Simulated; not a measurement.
# P3C: a trial structure relaxed, part 2 of 3

Where does this trial cell of P3C go when cell and atoms are let free?

DFT PBE, scalar-relativistic, plane waves, PAW. The steps go on from the part before.

### Step 5. Another rough relaxation

The end of the coarse run is made exact in the group found at a tolerance of 0.06 Å and reduced to its primitive cell. The moments had died out, so spin is switched off.

input.yaml

```yaml
crystal:
  lattice:
    - [0.0, 2.8784145342, 2.8784145342]
    - [2.8784145342, 0.0, 2.8784145342]
    - [2.8784145342, 2.8784145342, 0.0]
  atoms:
    - { symbol: P, position: [0.25, 0.25, 0.25] }
    - { symbol: P, position: [0.75, 0.75, 0.75] }
    - { symbol: P, position: [0.5, 0.5, 0.5] }
    - { symbol: C, position: [0.0, 0.0, 0.0] }
basis:
  ecutwfc: 420
kpoints:
  mp_grid: { grid: [6, 6, 6] }
hamiltonian:
  xc: pbe
scf:
  occupations: { method: gaussian, width: 0.1 }
  lower_state_search: "off"
output:
  forces: true
  stress: true
  eigenvalues: true
relax:
  adjacent_minimum: "off"
  f_tol: 0.04
  max_steps: 70
  cell: { stress_tol: 0.4 }
```

The run is started by

```sh
> dft run input.yaml --threads 1 --pin off --max-ram 2560MiB --backend cpu --events-out ev --progress --plain --runs-dir out
```

Log, cut to the lines that bear on the results:

```text
[...]
relax step   4: F+E_penalty+E_count = -2511.61147114 eV  Δ(F+E_penalty+E_count) = +8.836e-4 eV  max|allowed force component| = 7.286e-17 eV/Å  Δτ_max = 0.0000 Å  P = +0.117 GPa  Ω = 46.412 Å³  stress off target by 1.17e-1 GPa  SCF on the basis re-selected at this cell (its energy is not [...]
SCF converged after 7 iterations
Free energy (F): -2511.611471 eV
[...]
E sigma→0 (E₀):  -2511.604851 eV
[...]
    - [2.8523221263180014, -5.222756333717981e-34, 2.8523221263180014]
    - [2.8523221263180014, 2.8523221263180014, -4.967987732073201e-34]
  atoms:
    - { symbol: P, position: [0.24999999999999997, 0.24999999999999997, 0.24999999999999997] }
    - { symbol: P, position: [0.7499999999999999, 0.7499999999999999, 0.7499999999999999] }
    - { symbol: P, position: [0.49999999999999994, 0.49999999999999994, 0.49999999999999994] }
    - { symbol: C, position: [2.436601044673863e-34, -4.749189912867068e-34, -2.4087221272828216e-34] }
```

Run time: 5 s. Hardware: 1 thread of Intel Xeon at 2.70GHz, shared host; peak memory 0.33 GiB.

### Step 6. Full relaxation

The end of the coarse run is made exact in the group found at a tolerance of 0.06 Å and reduced to its primitive cell.

input.yaml

```yaml
crystal:
  lattice:
    - [0.0, 2.8523221263, 2.8523221263]
    - [2.8523221263, 0.0, 2.8523221263]
    - [2.8523221263, 2.8523221263, 0.0]
  atoms:
    - { symbol: P, position: [0.25, 0.25, 0.25] }
    - { symbol: P, position: [0.75, 0.75, 0.75] }
    - { symbol: P, position: [0.5, 0.5, 0.5] }
    - { symbol: C, position: [0.0, 0.0, 0.0] }
basis:
  ecutwfc: 420
kpoints:
  mp_grid: { grid: [14, 14, 14] }
hamiltonian:
  xc: pbe
scf:
  occupations: { method: gaussian, width: 0.1 }
output:
  forces: true
  stress: true
  eigenvalues: true
  write_density: true
  write_potential: true
  elf: true
  volumetric_format: npy
relax:
  adjacent_minimum: "off"
  f_tol: 0.01
  max_steps: 80
  cell: { stress_tol: 0.05 }
```

The run is started by

```sh
> dft run input.yaml --threads 1 --pin off --max-ram 2560MiB --backend cpu --events-out ev --progress --plain --runs-dir out
```

Log:

```text
Warning: RAYON_NUM_THREADS=1 ignored (pool sized by the plan → 1); use --threads N
Engine: dft, x86_64-unknown-linux-gnu
Pseudopotentials: kind: paw
Pseudopotential: P, paw, valence charge 5, recommended cutoff 420 eV (normal), P.paw
Pseudopotential: C, paw, valence charge 4, recommended cutoff 420 eV (normal), C.paw
Functional definition: PBE
  parameter kappa = 0.804
  parameter beta = 0.06672455060314922
  exchange = pbe_x(kappa = kappa, mu = beta*pi^2/3)
  correlation = pbe_c(beta = beta)
Crystal: 4 atoms, lattice volume = 46.412 Å³
Basis set: ecut = 420 eV, 893 PW (Γ), exchange–correlation on 54×54×54 points (8 copies of the dense FFT grid, shifted against one another)
Bands: 14, of which v1, the nominal top of the filled ones, is band 10 counted from 1 (9 counted from 0)
Symmetry: 48 space group operations
Space group: Fm-3m (ITA 225), of the structure as read, at distance tolerance 3.6e-5 Å
k-points: 104 of 2744
Non-local potential: P, projectors of the file, l = 0: 2, l = 1: 2, l = 2: 2
Non-local potential: C, projectors of the file, l = 0: 2, l = 1: 2, l = 2: 1
PAW form: soft (Blöchl's): semilocal exchange-correlation on the pseudo side does not see the compensation charge
PAW one-centre angular grid: P, 110 points (default); XC on 64 Gauss nodes
PAW one-centre angular grid: C, 110 points (default); XC on 64 Gauss nodes
Initial density: superposition of atomic densities (neutral atoms: chi_scale 0, normalization atom), corrected by the library's trained network
Initial wavefunctions: pseudopotential atomic-orbital guess
Functional: x = pbe(κ = 0.804, μ = 0.2195149727645171), c = pbe(β = 0.06672455060314922)
SCF iter   1: F=—  HF=-2511.644215 eV  |F-HF|=—  |Δ(HF+E_count)|=         —  Δρ=3.33e-3  dr2=5.81e-3  ethr=1.77e-3  ⟨swp⟩=5.8  Hψ=8988  notcnv=0
preconditioner: auto → Kerker (q_TF=auto, 2.351 Å⁻¹)  [metal: Δε(μ)=0.050 eV  Ē_g=9.320 eV  σ=0.100 eV  W_gap=0.27  n_scr=14 (ndim 8)  ℏωp=23.8 eV  f_vac=0.000  D(μ)=1.45/eV (n_scr^D=14)]
SCF iter   2: F=—  HF=-2511.643371 eV  |F-HF|=—  |Δ(HF+E_count)|=   8.43e-4  Δρ=1.84e-3  dr2=1.21e-3  ethr=3.06e-5  ⟨swp⟩=1.5  Hψ=2592  notcnv=0
SCF iter   3: F=—  HF=-2511.643380 eV  |F-HF|=—  |Δ(HF+E_count)|=   8.85e-6  Δρ=6.02e-4  dr2=2.39e-4  ethr=6.38e-6  ⟨swp⟩=2.6  Hψ=2340  notcnv=0
SCF iter   4: F=—  HF=-2511.643349 eV  |F-HF|=—  |Δ(HF+E_count)|=   3.09e-5  Δρ=1.93e-4  dr2=1.11e-5  ethr=1.26e-6  ⟨swp⟩=2.1  Hψ=1738  notcnv=0
SCF iter   5: F=—  HF=-2511.643350 eV  |F-HF|=—  |Δ(HF+E_count)|=   2.05e-7  Δρ=2.71e-5  dr2=3.55e-7  ethr=5.82e-8  ⟨swp⟩=2.1  Hψ=2291  notcnv=0
SCF iter   6: F=-2511.643350 eV  HF=-2511.643350 eV  |F-HF|=1.68e-11  |Δ(HF+E_count)|=   2.61e-8  Δρ=2.68e-6  dr2=2.09e-9  ethr=5.26e-10  ⟨swp⟩=9.2  Hψ=9102  notcnv=0
SCF 1 converged in 6 iterations: F = -2511.643350 eV  dr2 = 2.09e-9
relax step   1: F+E_penalty+E_count = -2511.64334958 eV  Δ(F+E_penalty+E_count) = +0.000e0 eV  max|allowed force component| = 1.735e-18 eV/Å  Δτ_max = 0.0000 Å  P = +3.261 GPa  Ω = 46.412 Å³  (6 SCF iters, dr2 threshold 1.00e-7 eV, accepted)
Crystal: 4 atoms, lattice volume = 47.132 Å³
Basis set: ecut = 420 eV, 941 PW (Γ), exchange–correlation on 54×54×54 points (8 copies of the dense FFT grid, shifted against one another)
Initial density: handed on by an earlier stage of this run
Initial wavefunctions: those handed on with the density
iter 1 solved again at ethr=3.46e-6 eV; its pass at ethr=3.10e-3 eV (dr2=6.57e-4 eV) is discarded
SCF iter   1: F=—  HF=-2511.653213 eV  |F-HF|=—  |Δ(HF+E_count)|=         —  Δρ=1.09e-3  dr2=6.57e-4  ethr=3.46e-6  ⟨swp⟩=2.1  Hψ=10018  notcnv=0
preconditioner: auto → Kerker (q_TF=auto, 2.345 Å⁻¹)  [metal: Δε(μ)=0.027 eV  Ē_g=9.219 eV  σ=0.100 eV  W_gap=0.15  n_scr=14 (ndim 8)  ℏωp=23.6 eV  f_vac=0.000  D(μ)=1.52/eV (n_scr^D=14)]
SCF iter   2: F=—  HF=-2511.653103 eV  |F-HF|=—  |Δ(HF+E_count)|=   1.09e-4  Δρ=3.77e-4  dr2=4.27e-5  ethr=3.46e-6  ⟨swp⟩=2.3  Hψ=1978  notcnv=0
SCF iter   3: F=—  HF=-2511.653098 eV  |F-HF|=—  |Δ(HF+E_count)|=   5.26e-6  Δρ=2.18e-4  dr2=1.30e-5  ethr=2.25e-7  ⟨swp⟩=1.0  Hψ=1457  notcnv=0
SCF iter   4: F=-2511.653098 eV  HF=-2511.653098 eV  |F-HF|=3.84e-8  |Δ(HF+E_count)|=   6.15e-8  Δρ=1.80e-5  dr2=1.28e-7  ethr=2.11e-9  ⟨swp⟩=6.5  Hψ=9259  notcnv=0
SCF 2 converged in 4 iterations: F = -2511.653098 eV  dr2 = 1.28e-7
relax step   2: F+E_penalty+E_count = -2511.65309785 eV  Δ(F+E_penalty+E_count) = -9.748e-3 eV  max|allowed force component| = 1.104e-16 eV/Å  Δτ_max = 0.0000 Å  P = +1.346 GPa  Ω = 47.132 Å³  energy of the carried Pulay correction = -5.365e-4 eV  (4 SCF iters, dr2 threshold 4.00e-7 eV, accepted)
Crystal: 4 atoms, lattice volume = 47.651 Å³
iter 1 solved again at ethr=1.72e-6 eV; its pass at ethr=3.10e-3 eV (dr2=3.27e-4 eV) is discarded
SCF iter   1: F=—  HF=-2511.655036 eV  |F-HF|=—  |Δ(HF+E_count)|=         —  Δρ=7.65e-4  dr2=3.26e-4  ethr=1.72e-6  ⟨swp⟩=2.0  Hψ=9916  notcnv=0
preconditioner: auto → Kerker (q_TF=auto, 2.341 Å⁻¹)  [metal: Δε(μ)=0.015 eV  Ē_g=9.145 eV  σ=0.100 eV  W_gap=0.08  n_scr=14 (ndim 8)  ℏωp=23.4 eV  f_vac=0.000  D(μ)=1.53/eV (n_scr^D=14)]
SCF iter   2: F=—  HF=-2511.654995 eV  |F-HF|=—  |Δ(HF+E_count)|=   4.17e-5  Δρ=4.05e-4  dr2=8.45e-5  ethr=1.72e-6  ⟨swp⟩=1.0  Hψ=1456  notcnv=0
SCF iter   3: F=—  HF=-2511.654981 eV  |F-HF|=—  |Δ(HF+E_count)|=   1.36e-5  Δρ=4.67e-5  dr2=6.29e-7  ethr=4.45e-7  ⟨swp⟩=2.3  Hψ=1992  notcnv=0
iter 4 did not close the SCF: its close was put off for the readings that it lacked (scf_convergence_deferred on its scf_iter line)
SCF iter   4: F=-2511.654981 eV  HF=-2511.654981 eV  |F-HF|=7.50e-9  |Δ(HF+E_count)|=   9.68e-8  Δρ=4.13e-6  dr2=1.08e-8  ethr=3.31e-9  ⟨swp⟩=2.4  Hψ=2420  notcnv=0
iter 5 did not close the SCF: its close was put off for the readings that it lacked (scf_convergence_deferred on its scf_iter line)
SCF iter   5: F=-2511.654981 eV  HF=-2511.654981 eV  |F-HF|=4.87e-11  |Δ(HF+E_count)|=   1.71e-9  Δρ=7.02e-7  dr2=1.76e-10  ethr=5.67e-11  ⟨swp⟩=2.4  Hψ=2166  notcnv=0
SCF iter   6: F=-2511.654981 eV  HF=-2511.654981 eV  |F-HF|=3.18e-12  |Δ(HF+E_count)|=  2.82e-11  Δρ=8.68e-8  dr2=4.64e-12  ethr=1.00e-12  ⟨swp⟩=3.3  Hψ=6503  notcnv=0
SCF 3 converged in 6 iterations: F = -2511.654981 eV  dr2 = 4.64e-12
relax step   3: F+E_penalty+E_count = -2511.65498129 eV  Δ(F+E_penalty+E_count) = -1.883e-3 eV  max|allowed force component| = 7.199e-17 eV/Å  Δτ_max = 0.0000 Å  P = +0.062 GPa  Ω = 47.651 Å³  energy of the carried Pulay correction = -9.185e-4 eV  (6 SCF iters, dr2 threshold 4.00e-7 eV, accepted)
Crystal: 4 atoms, lattice volume = 47.676 Å³
iter 1 solved again at ethr=3.97e-9 eV; its pass at ethr=3.10e-3 eV (dr2=7.54e-7 eV) is discarded
SCF iter   1: F=—  HF=-2511.654970 eV  |F-HF|=—  |Δ(HF+E_count)|=         —  Δρ=3.65e-5  dr2=7.50e-7  ethr=3.97e-9  ⟨swp⟩=2.0  Hψ=9864  notcnv=0
preconditioner: auto → Kerker (q_TF=auto, 2.340 Å⁻¹)  [metal: Δε(μ)=0.005 eV  Ē_g=9.143 eV  σ=0.100 eV  W_gap=0.03  n_scr=14 (ndim 8)  ℏωp=23.4 eV  f_vac=0.000  D(μ)=1.54/eV (n_scr^D=14)]
SCF iter   2: F=—  HF=-2511.654968 eV  |F-HF|=—  |Δ(HF+E_count)|=   1.77e-6  Δρ=1.93e-5  dr2=1.95e-7  ethr=3.95e-9  ⟨swp⟩=1.0  Hψ=1456  notcnv=0
iter 3 did not close the SCF: its close was put off for the readings that it lacked (scf_convergence_deferred on its scf_iter line)
SCF iter   3: F=-2511.654968 eV  HF=-2511.654968 eV  |F-HF|=4.59e-11  |Δ(HF+E_count)|=   3.20e-8  Δρ=2.17e-6  dr2=1.36e-9  ethr=1.02e-9  ⟨swp⟩=2.3  Hψ=2013  notcnv=0
iter 4 did not close the SCF: its close was put off for the readings that it lacked (scf_convergence_deferred on its scf_iter line)
SCF iter   4: F=-2511.654968 eV  HF=-2511.654968 eV  |F-HF|=1.23e-11  |Δ(HF+E_count)|=  2.09e-10  Δρ=1.83e-7  dr2=1.90e-11  ethr=7.15e-12  ⟨swp⟩=2.5  Hψ=2467  notcnv=0
iter 5 did not close the SCF: its close was put off for the readings that it lacked (scf_convergence_deferred on its scf_iter line)
SCF iter   5: F=-2511.654968 eV  HF=-2511.654968 eV  |F-HF|=4.55e-13  |Δ(HF+E_count)|=  9.09e-13  Δρ=3.27e-8  dr2=3.67e-13  ethr=1.00e-12  ⟨swp⟩=1.0  Hψ=1456  notcnv=0
iter 6 did not close the SCF: its close was put off for the readings that it lacked (scf_convergence_deferred on its scf_iter line)
SCF iter   6: F=-2511.654968 eV  HF=-2511.654968 eV  |F-HF|=9.09e-13  |Δ(HF+E_count)|=  4.55e-13  Δρ=5.51e-9  dr2=2.16e-14  ethr=1.00e-12  ⟨swp⟩=1.0  Hψ=1456  notcnv=0
SCF iter   7: F=-2511.654968 eV  HF=-2511.654968 eV  |F-HF|=1.36e-12  |Δ(HF+E_count)|=    0.00e0  Δρ=9.68e-10  dr2=5.64e-16  ethr=1.00e-12  ⟨swp⟩=2.7  Hψ=4490  notcnv=0
SCF 4 converged in 7 iterations: F = -2511.654968 eV  dr2 = 5.64e-16
relax step   4: F+E_penalty+E_count = -2511.65496773 eV  Δ(F+E_penalty+E_count) = +1.356e-5 eV  max|allowed force component| = 7.575e-17 eV/Å  Δτ_max = 0.0000 Å  P = +0.001 GPa  Ω = 47.676 Å³  energy of the carried Pulay correction = -9.370e-4 eV  (7 SCF iters, accepted)
Basis set: ecut = 420 eV, 941 PW (Γ), exchange–correlation on 60×60×60 points (8 copies of the dense FFT grid, shifted against one another)
Initial wavefunctions: pseudopotential atomic-orbital guess (no wavefunctions were taken with the density)
iter 1 solved again at ethr=3.18e-7 eV; its pass at ethr=3.10e-3 eV (dr2=6.04e-5 eV) is discarded
SCF iter   1: F=—  HF=-2511.656048 eV  |F-HF|=—  |Δ(HF+E_count)|=         —  Δρ=6.57e-5  dr2=5.60e-7  ethr=3.18e-7  ⟨swp⟩=3.2  Hψ=13194  notcnv=0
SCF iter   2: F=—  HF=-2511.656050 eV  |F-HF|=—  |Δ(HF+E_count)|=   1.85e-6  Δρ=3.42e-5  dr2=1.13e-7  ethr=2.95e-9  ⟨swp⟩=2.2  Hψ=2249  notcnv=0
SCF iter   3: F=—  HF=-2511.656050 eV  |F-HF|=—  |Δ(HF+E_count)|=   2.48e-7  Δρ=3.36e-6  dr2=1.29e-9  ethr=5.95e-10  ⟨swp⟩=2.0  Hψ=2242  notcnv=0
iter 4 did not close the SCF: its close was put off for the readings that it lacked (scf_convergence_deferred on its scf_iter line)
SCF iter   4: F=-2511.656050 eV  HF=-2511.656050 eV  |F-HF|=1.82e-12  |Δ(HF+E_count)|=   2.37e-9  Δρ=1.49e-7  dr2=3.77e-12  ethr=6.78e-12  ⟨swp⟩=2.1  Hψ=2417  notcnv=0
iter 5 did not close the SCF: its close was put off for the readings that it lacked (scf_convergence_deferred on its scf_iter line)
SCF iter   5: F=-2511.656050 eV  HF=-2511.656050 eV  |F-HF|=0.00e0  |Δ(HF+E_count)|=  1.36e-12  Δρ=2.49e-8  dr2=3.53e-13  ethr=1.00e-12  ⟨swp⟩=1.0  Hψ=1456  notcnv=0
iter 6 did not close the SCF: its close was put off for the readings that it lacked (scf_convergence_deferred on its scf_iter line)
SCF iter   6: F=-2511.656050 eV  HF=-2511.656050 eV  |F-HF|=9.09e-13  |Δ(HF+E_count)|=  1.36e-12  Δρ=4.70e-9  dr2=7.00e-15  ethr=1.00e-12  ⟨swp⟩=1.0  Hψ=1456  notcnv=0
iter 7 did not close the SCF: its close was put off for the readings that it lacked (scf_convergence_deferred on its scf_iter line)
SCF iter   7: F=-2511.656050 eV  HF=-2511.656050 eV  |F-HF|=4.55e-13  |Δ(HF+E_count)|=  9.09e-13  Δρ=5.37e-10  dr2=1.68e-16  ethr=1.00e-12  ⟨swp⟩=1.0  Hψ=1456  notcnv=0
SCF iter   8: F=-2511.656050 eV  HF=-2511.656050 eV  |F-HF|=0.00e0  |Δ(HF+E_count)|=  9.09e-13  Δρ=1.01e-10  dr2=3.15e-18  ethr=1.00e-12  ⟨swp⟩=1.8  Hψ=3554  notcnv=0
SCF 5 converged in 8 iterations: F = -2511.656050 eV  dr2 = 3.15e-18
relax step   5: F+E_penalty+E_count = -2511.65605001 eV  Δ(F+E_penalty+E_count) = -1.082e-3 eV  max|allowed force component| = 7.647e-17 eV/Å  Δτ_max = 0.0000 Å  P = +0.037 GPa  Ω = 47.676 Å³  stress off target by 3.69e-2 GPa  SCF on the basis re-selected at this cell (its energy is not comparable with the rows above)  (8 SCF iters)
basis re-selected at this cell: Δ(F+E_penalty+E_count) = -1.082e-3 eV, ΔP = +0.036 GPa vs the last step (what re-selecting the basis moved, of the pressure what is left beyond the Pulay correction that the steps carried, after the strain that the cell walked since its last selection, with what the two solves' SCF thresholds leave and, on support functions, any second-order correction that the steps lacked; it is no measure of the basis error at this ecutwfc). The dense FFT grid was sized anew with the basis: this SCF ran on 30×30×30 points, the steps before it on 27×27×27, so part of this shift can come from that change (see relax.cell in the input reference). This SCF's stress stands 3.69e-2 GPa from its target on what of the cell is left free (relax.cell.stress_tol is 5.00e-2 GPa) and its largest allowed force component is 7.65e-17 eV/Å (relax.f_tol is 1.00e-2 eV/Å): within both
SCF converged after 8 iterations
Free energy (F): -2511.656050 eV
Harris-Foulkes:  -2511.656050 eV  (|F-HF|=0.00e0)
Internal energy: -2511.648371 eV  (E = F + TS)
E sigma→0 (E₀):  -2511.652210 eV
Entropy (-TS):   -0.007679 eV (-1.920 meV/atom)
Fermi energy:    11.827722 eV
--- Per-component energies (eV) ---
  E_band       = 98.805828
  E_kinetic    = 291.669449
  E_local      = -85.986481  (includes V_loc(G=0)·N_el)
  E_nonlocal   = 127.891801
  E_hartree    = 16.625773
  E_xc         = -231.808529
  E_vxc        = -241.405505  (∫ρ·V_xc dr)
  E_paw        = -1804.929504  (= ΣΔE_a)
  E_vpaw       = -26.614994  (= ΣTr[D̂ρ^β])
  E_aug_tail   = 0.000012  (compensation charges beyond the density's cutoff)
  E_ewald      = -825.110891
  E_smearing   = -0.007679  (= −TS)
  E_closure    = -0.000000  (closes the sum)
  Σ components = -2511.656050   (vs F -2511.656050, Δ=0.00e0)
--- Forces (eV/Å), atoms counted from 1 ---
  atom   1  P     -0.00000000    -0.00000000    -0.00000000
  atom   2  P      0.00000000     0.00000000     0.00000000
  atom   3  P      0.00000000    -0.00000000     0.00000000
  atom   4  C     -0.00000000     0.00000000    -0.00000000
  max |Σ_I F_I| component: 1.33e-17 eV/Å
--- Stress (GPa, compression-positive) ---
        0.036862      -0.000000      -0.000000
       -0.000000       0.036862       0.000000
       -0.000000       0.000000       0.036862
  P = ⅓ Tr σ = 0.0369 GPa (0.369 kbar)
--- Band table (eV; the first three rows and the last of 104) ---
  k-point 0: bands = ["-5.3537", "4.4555", "4.9631", "7.7139", "7.7139", "7.7139", "7.7779", "7.7779", "7.7779", "8.8391", "9.6661", "9.6661", "9.6661", "15.1841"]
  k-point 1: bands = ["-5.2899", "4.2389", "4.6868", "7.0103", "7.2391", "7.2391", "8.1605", "8.3468", "8.3468", "9.2346", "9.5124", "9.5124", "10.3780", "15.4660"]
  k-point 2: bands = ["-5.0989", "3.3489", "4.3285", "6.8446", "6.8446", "6.8745", "7.6619", "8.8029", "8.8029", "9.3606", "9.3606", "10.8736", "11.4896", "16.2085"]
  k-point 103: bands = ["-0.6500", "-0.5466", "0.0310", "0.4039", "6.7940", "7.1934", "8.6547", "8.8245", "13.1001", "13.3909", "14.0107", "14.8885", "15.8997", "16.5221"]
--- Relaxed structure (4 steps of the walk, 4 accepted, 1 SCFs on fresh bases) ---
  F+E_penalty+E_count = -2511.65605001 eV   max|allowed force component| = 7.647e-17 eV/Å   (the final SCF, on the basis selected at the relaxed cell)
  cell:  # Å, volume = 47.6764 Å³
    - [-1.133720277319269e-33, 2.878001415972731, 2.878001415972731]
    - [2.878001415972731, -1.0190744065791182e-33, 2.878001415972731]
    - [2.878001415972731, 2.878001415972731, -8.025210951810555e-34]
  atoms:
    - { symbol: P, position: [0.25, 0.25, 0.25] }
    - { symbol: P, position: [0.75, 0.75, 0.75] }
    - { symbol: P, position: [0.5, 0.5, 0.5] }
    - { symbol: C, position: [9.36444556346947e-35, -2.1119126169156735e-34, -1.0273303946297427e-34] }
```

Run time: 28 s. Hardware: 1 thread of Intel Xeon at 2.70GHz, shared host; peak memory 0.4 GiB.

The steps of the relaxation:

```csv
step,energy from step 1 (eV/cell),largest force component (eV/Å),pressure (GPa),volume (Å³)
1,0.0000,0.0000,3.26,46.41
2,-0.0097,0.0000,1.35,47.13
3,-0.0116,0.0000,0.06,47.65
4,-0.0116,0.0000,0.00,47.68
5,-0.0127,0.0000,0.04,47.68
```

Step 1 is the start. Step 5 repeats the geometry before it on a plane-wave basis chosen anew for that cell, so its energy need not be comparable with the rows above.

Lengths and angles in the start's conventional setting:

|  | before | after | change |
| --- | --- | --- | --- |
| a (Å) | 5.705 | 5.756 | +0.9 % |
| b (Å) | 5.705 | 5.756 | +0.9 % |
| c (Å) | 5.705 | 5.756 | +0.9 % |
| volume (Å³/atom) | 11.60 | 11.92 | +2.7 % |
| shortest distance (Å) | 2.470 | 2.492 | +0.9 % |
| space group (0.01 Å) | Fm-3m | Fm-3m | same |

Forces and stress were held to the start's 48 operations: a distortion of lower symmetry was not tested.

Axes a, b and c in the maps are those of this run's conventional cell (a, b, c = 5.756, 5.756, 5.756 Å).

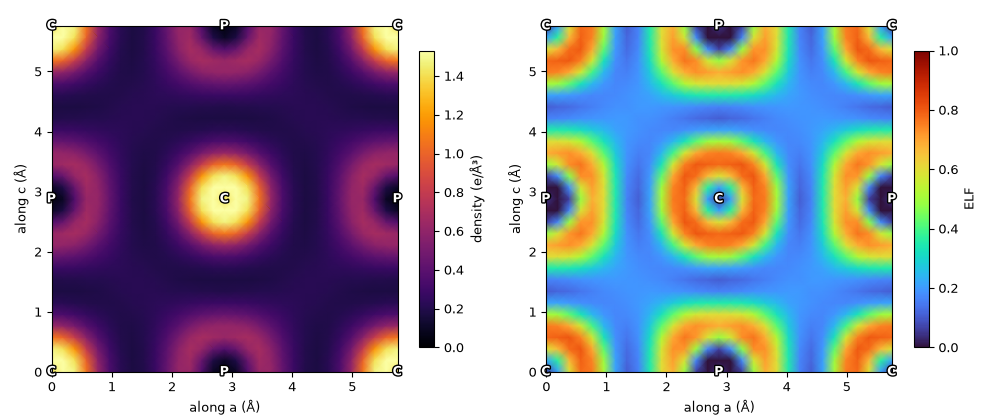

Density (left) and ELF (right) in a lattice plane of the grid's cell (edges 5.76 and 5.76 Å, at 0.000 of the third edge), which holds P and C. Only atoms in the plane are labelled. Both are smooth fields of the valence electrons: close to the nuclei they are not physical.

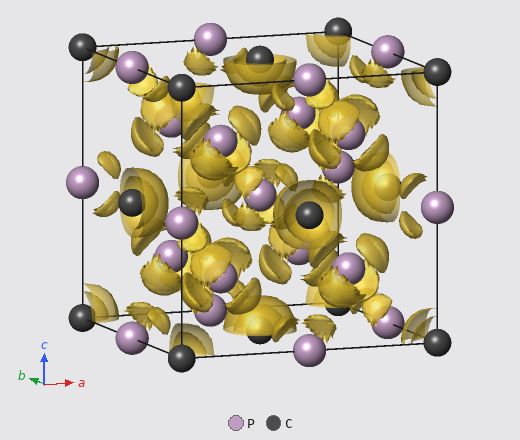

Surface of ELF = 0.77, drawn in one cell.

Outside the cores ELF peaks at 0.83 on the P–P line, 0.8 Å from P; 0.83 in the shell around P, 0.7 Å from P; 0.82 in the shell around C, 0.7 Å from C.

[end of part 2 of 3]
